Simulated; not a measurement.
# Be (P6_3/mmc): phonon-mediated transition temperature, part 2 of 2

Each step names its level of theory.

So far, coupling constant λ: step 2 (electron–phonon run: PseudoDojo files) 0.182. Also log mean phonon energy ħω_log (meV): step 2 59.5.

## (3) Electron–phonon run: finite displacements

Finite displacements in a supercell are the other road to force constants and couplings; here with the base functional.

This step: DFT PBE, scalar-relativistic, plane waves, PAW.

File input.yaml:

```yaml
crystal:
  lattice:
    - [2.2588336334, 0.0, 0.0]
    - [-1.1294168167, 1.9562073094, 0.0]
    - [0.0, 0.0, 3.575961823]
  atoms:
    - { symbol: Be, position: [0.3333333333, 0.6666666667, 0.25] }
    - { symbol: Be, position: [0.6666666667, 0.3333333333, 0.75] }
kpoints:
  mp_grid: { grid: [12, 12, 6] }
hamiltonian:
  xc: pbe
scf:
  occupations: { method: methfessel_paxton, width: 0.2 }
output:
  eigenvalues: true
phonons:
  method: fd
  supercell: [3, 3, 2]
  temperatures: { t_max: 1000, t_step: 50 }
  qpath:
    path:
      - [[0.0, 0.0, 0.0], [0.5, 0.0, 0.0], [0.33333333, 0.33333333, 0.0], [0.0, 0.0, 0.0], [0.0, 0.0, 0.5], [0.5, 0.0, 0.5], [0.33333333, 0.33333333, 0.5], [0.0, 0.0, 0.5]]
      - [[0.5, 0.0, 0.5], [0.5, 0.0, 0.0]]
      - [[0.33333333, 0.33333333, 0.5], [0.33333333, 0.33333333, 0.0]]
    npoints: 10
  electrical_resistivity:
    mesh: [18, 18, 12]
    temperatures: [20.0, 50.0, 80.0, 100.0, 150.0, 200.0, 273.0, 300.0, 400.0, 500.0, 600.0, 800.0]
  superconductivity: { mesh: [18, 18, 12], eliashberg_equations: false }
```

Command:

```bash
> dft run input.yaml --threads 4 --pin off --max-ram 10240MiB --backend cpu --events-out ev --progress --plain --runs-dir out
```

Numbers of over 12 decimals in the logs are rounded to 6 here.

What it wrote:

```text
[...]
Crystal: 36 atoms, lattice volume = 284.423 Å³
Basis set: ecut = 420 eV, 5591 PW (Γ), exchange–correlation on 96×96×96 points (8 copies of the dense FFT grid, shifted against one another)
Bands: 108, of which v1, the nominal top of the filled ones, is band 36 counted from 1 (35 counted from 0)
Symmetry: 432 space group operations
k-points: 8 of 48
[...]
SCF iter   1: F=—  HF=-3339.557760 eV  |F-HF|=—  |Δ(HF+E_count)|=         —  Δρ=1.38e-8  dr2=2.28e-13  ethr=1.00e-12  ⟨swp⟩=3.0  Hψ=1813  notcnv=0
[...]
SCF iter   2: F=-3339.557760 eV  HF=-3339.557760 eV  |F-HF|=4.55e-13  |Δ(HF+E_count)|=  1.36e-12  S|Δr|=    0.00e0  Δρ=8.25e-9  dr2=8.47e-14  ethr=1.00e-12  ⟨swp⟩=4.0  Hψ=1372  notcnv=0
SCF 1 converged in 2 iterations: F = -3339.557760 eV  dr2 = 8.47e-14
[...]
Symmetry: 1 space group operations
k-points: 26 of 48 (time reversal used)
iter 1 solved again at ethr=3.81e-8 eV; its pass at ethr=3.10e-3 eV (dr2=2.74e-5 eV) is discarded
[...]
SCF iter   6: F=-3339.557733 eV  HF=-3339.557733 eV  |F-HF|=9.09e-13  |Δ(HF+E_count)|=  1.82e-12  S|Δr|=    0.00e0  Δρ=6.64e-9  dr2=1.33e-13  ethr=1.00e-12  ⟨swp⟩=4.1  Hψ=5740  notcnv=0
SCF 2 converged in 6 iterations: F = -3339.557733 eV  dr2 = 1.33e-13
[...]
Crystal: 2 atoms, lattice volume = 15.801 Å³
Basis set: ecut = 420 eV, 311 PW (Γ), exchange–correlation on 32×32×48 points (8 copies of the dense FFT grid, shifted against one another)
Bands: 6, of which v1, the nominal top of the filled ones, is band 2 counted from 1 (1 counted from 0)
Symmetry: 24 space group operations
k-points: 76 of 864
[...]
SCF iter   1: F=—  HF=-185.530921 eV  |F-HF|=—  |Δ(HF+E_count)|=         —  Δρ=1.48e-3  dr2=2.49e-4  ethr=1.77e-3  ⟨swp⟩=5.2  Hψ=3828  notcnv=0
[...]
SCF iter   5: F=-185.530987 eV  HF=-185.530987 eV  |F-HF|=5.46e-12  |Δ(HF+E_count)|=  6.59e-10  S|Δr|=    0.00e0  Δρ=5.19e-7  dr2=1.96e-11  ethr=1.56e-12  ⟨swp⟩=1.0  Hψ=1141  notcnv=0
SCF 3 converged in 5 iterations: F = -185.530987 eV  dr2 = 1.96e-11
NSCF: frozen V_eff on 259 k-points
SCF converged after 2 iterations
[...]
Free energy (F): -3339.557760 eV
[...]
Internal energy: -3339.537528 eV  (E = F + TS)
E sigma→0 (E₀):  -3339.552702 eV
Entropy (-TS):   -0.020232 eV (-0.562 meV/atom)
Fermi energy:    8.526380 eV
[...]
--- Band table (eV; the first three rows and the last of 8) ---
  k-point 0: bands = [... 32 lower, 7.7919, 7.7919, 7.7919, 7.7919, 7.7919, 7.7919, 8.5027, 8.5027, ... 68 higher]
  k-point 1: bands = [... 32 lower, 7.0595, 7.0595, 7.0595, 7.0595, 7.1233, 7.1233, 7.1233, 7.1233, ... 68 higher]
  k-point 2: bands = [... 32 lower, 7.0261, 7.0261, 7.8853, 7.8853, 9.0519, 9.0519, 9.2150, 9.2690, ... 68 higher]
  k-point 7: bands = [... 32 lower, 5.7351, 6.4258, 6.4258, 7.5303, 9.8401, 9.8401, 9.9036, 10.2649, ... 68 higher]
--- Phonons: 1 displaced member + reference (amplitude 0.0025 Å, Σ member SCF iterations 6) ---
  symmetry images taken by strict's conditions (phonons.symmetry_images: auto; settled by the scattering of the electrons by the phonons, which is asked for)
  ASR residual: 2.483e-4 → 0.000e0 eV/Å²; symmetrization residual: 6.200e-6 eV/Å²
  largest component of a force at the reference: 5.8e-17 eV/Å
  ASR residual per site (eV/Å²): 2.48e-4 2.48e-4
  Γ frequencies (cm⁻¹): 0.00 0.00 0.00 465.46 465.46 653.98
[...]
--- Electrical resistivity: potentials and phonons of a 3×3×2 supercell ---
[...]
at the Fermi level of each mesh (of a tensor a third of its trace):
[...]
18×18×12                     0.0646              5.3741    0.1835    0.1818          59.618
          9×9×6                     0.0524              4.8188    0.1359    0.1313          59.301
  resistivity on the deck's mesh, µΩ·cm:
[...]
20.00     7.2935e-5              no     3.0302e-5     3.0302e-5     1.5820e-4       2.7903e-4         1.3871e-4
     50.00     6.6883e-3              no     4.0989e-3     4.0989e-3     1.1867e-2       1.1191e-2         1.0463e-2
     80.00     4.3700e-2              no     3.0375e-2     3.0375e-2     7.0351e-2       7.2611e-2         5.5074e-2
    100.00     1.1445e-1              no     8.2136e-2     8.2136e-2     1.7908e-1       1.9293e-1         1.3178e-1
    150.00     6.2067e-1              no     4.5669e-1     4.5669e-1     9.4862e-1       9.3131e-1         6.5316e-1
    200.00      1.6805e0              no      1.2442e0      1.2442e0      2.5531e0        2.2033e0          1.7236e0
    273.00      3.8864e0              no      2.8747e0      2.8747e0      5.9098e0        4.5138e0          3.9359e0
    300.00      4.7929e0              no      3.5401e0      3.5401e0      7.2985e0        5.4176e0          4.8431e0
    400.00      8.2141e0              no      6.0325e0      6.0325e0      1.2577e1        8.7767e0          8.2648e0
    500.00      1.1534e1              no      8.4329e0      8.4329e0      1.7735e1        1.2049e1          1.1585e1
    600.00      1.4709e1              no      1.0721e1      1.0721e1      2.2685e1        1.5215e1          1.4762e1
    800.00      2.0742e1              no      1.5066e1      1.5066e1      3.2094e1        2.1300e1          2.0803e1
[...]
vibrations of 18 cells: unjudged by the run; compare a larger repeat
[...]
--- Superconductivity: potentials and phonons of a 3×3×2 supercell ---
[...]
mesh         λ    ħω_log (meV)  μ* declared at (meV)
       18×18×12    0.1835          59.618               63.206
          9×9×6    0.1359          59.301               62.807
  λ by the species' shares of the modes' patterns: Be 0.1835
[...]
0.08      0.001         0.001             -             -             -             -              -
      0.10      0.000         0.000             -             -             -             -              -
      0.12      0.000         0.000             -             -             -             -              -
      0.13      0.000         0.000             -             -             -             -              -
      0.14      0.000         0.000             -             -             -             -              -
      0.16      0.000         0.000             -             -             -             -              -
      0.20          -             -             -             -             -             -              -
[...]
vibrations of 18 cells: unjudged by the run; compare a larger repeat
[...]
```

It took 26 s on 4 threads of Intel Xeon Platinum 8488C (Sapphire Rapids), shared host; peak memory 1.4 GiB; 93 s of CPU time.

Numbers from this step:

| Item | Value |
| --- | --- |
| volume per atom | 7.901 Å³ |
| zero point energy | 0.1846 eV/cell |
| highest frequency, solved or plainly interpolated | 670 cm⁻¹ |
| Debye temperature (second moment) | 943 K |
| resistivity at 300 K | 4.793 μΩ cm, mean of the axes |
| coupling constant λ | 0.1835 |
| density of states at the Fermi level | 0.06465 states/eV a spin and cell |
| log mean phonon energy ħω_log | 59.62 meV |
| transport coupling constant λ_tr | 0.1903, 0.1903, 0.1649 (xx, yy, zz) |
| Drude plasma energy | 5.985, 5.985, 3.874 eV (xx, yy, zz) |
| resistivity times mean free path | 16.73, 16.73, 35.79 × 10⁻¹⁶ Ω m² (xx, yy, zz) |
| second-moment phonon energy ħω₂ | 63.21 meV |
| coupling λ by branch | 0.0271, 0.0247, 0.0414, 0.0354, 0.0212, 0.0338 (branches by rank of frequency) |

An empty cell: under 1 mK by a formula, or no transition down to the floor of the Eliashberg search. Transition temperatures:

```
  μ*  McMillan Tc (K)  Allen–Dynes Tc (K)
0.08          0.00126             0.00126
 0.1                -                   -
0.12                -                   -
0.13                -                   -
0.14                -                   -
0.16                -                   -
 0.2                -                   -
```

## (4) Coupling and resistivity: r2SCAN at its own relaxed cell

The functional sets the lattice constant, the bands and the force constants.

This step: DFT r2SCAN, scalar-relativistic, plane waves, PAW.

Edit input.yaml of step 3 so:

```diff
@@ -2,5 +2,5 @@
   lattice:
-    - [2.2588336334, 0.0, 0.0]
-    - [-1.1294168167, 1.9562073094, 0.0]
-    - [0.0, 0.0, 3.575961823]
+    - [2.257799862, 0.0, 0.0]
+    - [-1.128899931, 1.9553120372, 0.0]
+    - [0.0, 0.0, 3.5785763272]
   atoms:
@@ -11,3 +11,3 @@
 hamiltonian:
-  xc: pbe
+  xc: r2scan
 scf:
@@ -17,4 +17,4 @@
 phonons:
-  method: fd
-  supercell: [3, 3, 2]
+  method: dfpt
+  qmesh: [3, 3, 2]
   temperatures: { t_max: 1000, t_step: 50 }
```

What it wrote:

```text
[...]
Crystal: 2 atoms, lattice volume = 15.798 Å³
Basis set: ecut = 500 eV, 391 PW (Γ), exchange–correlation on 90×90×150 points (125 copies of the dense FFT grid, shifted against one another)
Bands: 6, of which v1, the nominal top of the filled ones, is band 2 counted from 1 (1 counted from 0)
Symmetry: 24 space group operations
k-points: 242 of 864 (irreducible under 2 space group operations, time reversal used)
[...]
SCF iter   1: F=—  HF=-186.666448 eV  |F-HF|=—  |Δ(HF+E_count)|=         —  Δρ=3.88e-3  dr2=1.80e-3  dr2_τ=5.80e-2  ethr=1.77e-3  ⟨swp⟩=5.3  Hψ=12311  notcnv=0
[...]
SCF iter  10: F=-186.677400 eV  HF=-186.677400 eV  |F-HF|=1.42e-13  |Δ(HF+E_count)|=  6.22e-12  S|Δr|=    0.00e0  Δρ=4.90e-8  dr2=2.99e-13  dr2_τ=7.73e-16  ethr=1.00e-12  ⟨swp⟩=4.2  Hψ=3731  notcnv=0
SCF 1 converged in 10 iterations: F = -186.677400 eV  dr2 = 2.99e-13
[...]
DFPT response loops at Γ: preconditioner auto → Kerker (q_TF=auto, 2.170 Å⁻¹) (partly filled bands, converged f_vac=0.000); β = 1.00, the filter's whole step (`scf.mixing.beta` (0.50) is not read by the response loops under this deck's `scf.mixing.preconditioner`; to damp them name `kerker` or `kerker_dos`, under which they read `scf.mixing.beta`, and type it under 1.00, their step now; both keys bind the ground state too); Broyden in place of MSR1
[...]
k-points: 76 of 864
SCF iter   1: F=—  HF=-186.666447 eV  |F-HF|=—  |Δ(HF+E_count)|=         —  Δρ=3.88e-3  dr2=1.80e-3  dr2_τ=5.80e-2  ethr=1.77e-3  ⟨swp⟩=5.2  Hψ=3875  notcnv=0
[...]
SCF iter  10: F=-186.677400 eV  HF=-186.677400 eV  |F-HF|=1.14e-13  |Δ(HF+E_count)|=  6.11e-12  S|Δr|=    0.00e0  Δρ=4.81e-8  dr2=2.88e-13  dr2_τ=7.79e-16  ethr=1.00e-12  ⟨swp⟩=2.0  Hψ=839  notcnv=0
SCF 2 converged in 10 iterations: F = -186.677400 eV  dr2 = 2.88e-13
[...]
SCF converged after 10 iterations
[...]
Free energy (F): -186.677400 eV
[...]
Internal energy: -186.676425 eV  (E = F + TS)
E sigma→0 (E₀):  -186.677156 eV
Entropy (-TS):   -0.000974 eV (-0.487 meV/atom)
Fermi energy:    8.633689 eV
Step filling:    the computed levels leave a gap of 0.0000 eV = 0.0 smearing widths at the electron count; against every level under it full and every level over it empty, smearing changes F+E_penalty+E_count by -0.685 meV and its σ→0 estimate by -0.441 meV
[...]
--- Band table (eV; the first three rows and the last of 242) ---
[...]
--- Phonons (Γ-DFPT): 2 representative perturbations + reference, on 242 of 864 k-points (Σ response iterations 10) ---
  k mesh reduced under 2 symmetry operations, with k and −k counted as one. Each operation leaves every solved perturbation unchanged. A smaller set is not considered because the functional reads the kinetic-energy density
  ASR residual: 1.607e-4 → 0.000e0 eV/Å²; symmetrization residual: 3.636e-11 eV/Å²
  ASR residual per site (eV/Å²): 1.61e-4 1.61e-4
  Γ frequencies (cm⁻¹): 0.00 0.00 0.00 473.83 473.83 679.38
--- Phonons (arbitrary-q DFPT): 6 irreducible q on the 3×3×2 mesh ---
[...]
interpolated dispersion: 93 rows × 6 modes
[...]
--- Electrical resistivity: potentials and phonons of a 3×3×2 supercell ---
[...]
at the Fermi level of each mesh (of a tensor a third of its trace):
[...]
18×18×12                     0.0607              5.5803    0.1795    0.1766          61.093
          9×9×6                     0.0501              5.0438    0.1354    0.1300          60.770
  resistivity on the deck's mesh, µΩ·cm:
[...]
20.00     6.5790e-5              no     2.6829e-5     2.6829e-5     1.4371e-4       2.4684e-4         1.2507e-4
     50.00     6.1947e-3              no     3.7634e-3     3.7634e-3     1.1057e-2       1.0322e-2         9.8248e-3
     80.00     3.8921e-2              no     2.6742e-2     2.6742e-2     6.3279e-2       6.3410e-2         4.9970e-2
    100.00     9.9192e-2              no     7.0484e-2     7.0484e-2     1.5661e-1       1.6489e-1         1.1603e-1
    150.00     5.2817e-1              no     3.8596e-1     3.8596e-1     8.1261e-1       7.9695e-1         5.6058e-1
    200.00      1.4428e0              no      1.0615e0      1.0615e0      2.2053e0        1.9128e0          1.4890e0
    273.00      3.3909e0              no      2.4931e0      2.4931e0      5.1864e0        3.9804e0          3.4533e0
    300.00      4.2022e0              no      3.0854e0      3.0854e0      6.4359e0        4.7968e0          4.2699e0
    400.00      7.2950e0              no      5.3274e0      5.3274e0      1.1230e1        7.8492e0          7.3804e0
    500.00      1.0319e1              no      7.5064e0      7.5064e0      1.5945e1        1.0836e1          1.0422e1
    600.00      1.3218e1              no      9.5896e0      9.5896e0      2.0474e1        1.3729e1          1.3338e1
    800.00      1.8725e1              no      1.3548e1      1.3548e1      2.9079e1        1.9289e1          1.8884e1
[...]
vibrations of 18 cells: unjudged by the run; compare a larger repeat
[...]
--- Superconductivity: potentials and phonons of a 3×3×2 supercell ---
[...]
mesh         λ    ħω_log (meV)  μ* declared at (meV)
       18×18×12    0.1795          61.093               65.031
          9×9×6    0.1354          60.770               64.613
  λ by the species' shares of the modes' patterns: Be 0.1795
[...]
0.08      0.001         0.001             -             -             -             -              -
      0.10      0.000         0.000             -             -             -             -              -
      0.12      0.000         0.000             -             -             -             -              -
      0.13      0.000         0.000             -             -             -             -              -
      0.14      0.000         0.000             -             -             -             -              -
      0.16      0.000         0.000             -             -             -             -              -
      0.20          -             -             -             -             -             -              -
[...]
vibrations of 18 cells: unjudged by the run; compare a larger repeat
[...]
```

The job ended after 40 s (4 threads; peak memory 0.75 GiB; 2.4 min of CPU time).

This step gave:

* volume per atom: 7.899 Å³
* zero point energy: 0.1906 eV/cell
* highest frequency, solved or plainly interpolated: 689.5 cm⁻¹
* Debye temperature (second moment): 974 K
* resistivity at 300 K: 4.202 μΩ cm, mean of the axes
* coupling constant λ: 0.1795
* density of states at the Fermi level: 0.06067 states/eV a spin and cell
* log mean phonon energy ħω_log: 61.09 meV
* transport coupling constant λ_tr: 0.1847, 0.1847, 0.1604 (xx, yy, zz)
* Drude plasma energy: 6.219, 6.219, 4.008 eV (xx, yy, zz)
* resistivity times mean free path: 16.56, 16.56, 36.05 × 10⁻¹⁶ Ω m² (xx, yy, zz)
* second-moment phonon energy ħω₂: 65.03 meV
* coupling λ by branch: 0.0273, 0.0251, 0.0402, 0.0336, 0.021, 0.0323 (branches by rank of frequency)

An empty cell: under 1 mK by a formula, or no transition down to the floor of the Eliashberg search. Transition temperatures:

```csv
μ*,McMillan Tc (K),Allen–Dynes Tc (K)
0.08,-,-
0.1,-,-
0.12,-,-
0.13,-,-
0.14,-,-
0.16,-,-
0.2,-,-
```

The Eliashberg function α²F has structure finer than the step of the table below, so its rows give means over 5 meV, whole bins alone (the curve runs from 0.334 to 85.2 meV). Peaks (meV: height): α²F 54.4: 0.174, 61.1: 0.172, 66.5: 0.241, 75.1: 0.163, 78.5: 0.290, 82.5: 0.266; α²F tr 54.4: 0.206, 61.1: 0.165, 66.5: 0.223, 75.1: 0.149, 78.5: 0.309, 82.5: 0.287.

Eliashberg function α²F against phonon energy; means over each step:

```csv
phonon energy (meV),α²F,α²F tr
5,3.5e-5,1.6e-5
10,6.2e-4,3.8e-4
15,0.00192,0.00130
20,0.00307,0.00234
25,0.00429,0.00357
30,0.00619,0.00545
35,0.00901,0.00826
40,0.0138,0.0126
45,0.0233,0.0221
50,0.0585,0.0627
55,0.135,0.143
60,0.152,0.143
65,0.165,0.148
70,0.157,0.163
75,0.124,0.119
80,0.214,0.222
```

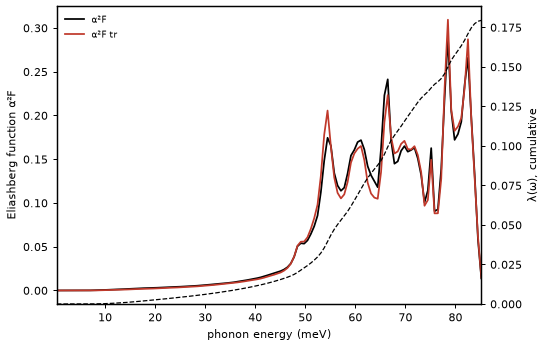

Eliashberg function α²F, plotted against phonon energy. The dashed line is the running λ.

## (5) Outcome

- meshes: q 3×3×2, k 12×12×6, scattering 18×18×12
- coupling constant λ: 0.179
- log mean phonon energy ħω_log: 61.1 meV

In words: In the last run (r2SCAN, q 3×3×2, k 12×12×6, scattering 18×18×12), with λ = 0.18 and ħω_log = 61.1 meV, Tc at μ* = 0.13 is under 1 mK by the formulas. Measured: transition temperature: 0.026 K (bulk, normal pressure; review of measurements; quoted in “Assembling the puzzle of superconducting elements: A Review”, 2005, arxiv:cond-mat/0410302). At μ* = 0.13 the calculation finds no transition over 1 mK. In that run Allen and Dynes's formula gives no transition above 0.05 K at μ* = 0.10 or more. By the run's own test λ is not converged in the fine mesh: it moves by 25 % between the two finest. The run's transport test calls it not converged in the mesh; ρ(300 K) moves by 37 % in the component that moves most. These meshes are coarse. Over the runs, λ takes the values 0.182, 0.183 and 0.179, in the order shown. μ* is a typed number, phonons are harmonic, and spin fluctuations are left out; with λ this near or under μ*(1 + 0.62 λ), the formulas give Tc only to its order of magnitude, or none.

[Logs are printed without paths, hosts, clocks, repeated set-up lines and the standing remarks that a program may print on its own settings, such as how far it seeks lower states.]

[Hosts, paths, dates, database ids (printed as entryN), source tags and the programs' standing remarks are cut or masked in the printed files.]
